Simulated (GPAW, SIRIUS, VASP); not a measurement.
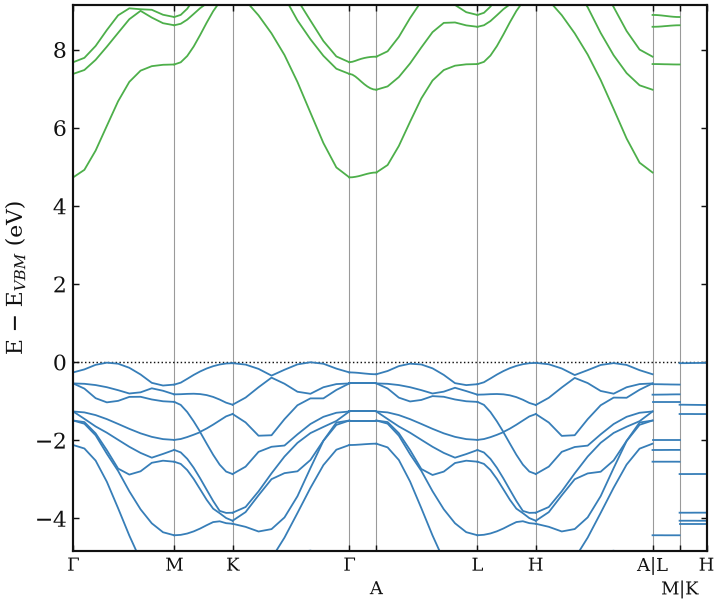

Band structure. Energies are counted from the top of the valence band.

> Which system does the plot belong to?
A. AlB2-type CrB₂, space group P6/mmm (No. 191), 3 atoms in the cell (a = 2.970 Å, c = 3.070 Å (hexagonal axes)); PBE
B. P, space group Cmce (No. 64), 4 atoms in the primitive cell (a = 5.71 Å, b = 5.71 Å, c = 4.54 Å, α = 90.00°, β = 90.00°, γ = 146.44°); PBE
C. Al₂O₃, space group P-6m2 (No. 187), 5 atoms in the cell (a = 2.884 Å, c = 9.337 Å (hexagonal axes)); LDA

C. The material is gapped. The gap along this path is 4.73 eV and indirect, from the valence-band top between K and Γ to the conduction-band bottom at Γ; the smallest direct gap is 4.99 eV, at Γ. At H the top valence band lies only 0.02 eV lower. The direct gaps are 8.20 eV at M, 4.99 eV at Γ and 5.17 eV at A. A hexagonal (primitive) lattice: the path Γ–M–K–Γ–A–L–H–A|L–M|K–H runs through the special points of its Brillouin zone.

Method: LDA, VASP PAW LDA potentials, release 64 (Al, O), no spin polarisation, no spin-orbit coupling, 12×12×4 k mesh, 520 eV cutoff, Gaussian smearing of 0.02 eV (VASP).

LDA, GGA and most meta-GGA functionals understate gaps. The usual form of Al2O3 is corundum.

Wall times: PBE band structure in GPAW (3 atoms), 51 s on one thread of AMD EPYC 7B13 (Zen 3). The hosts were shared with other jobs.
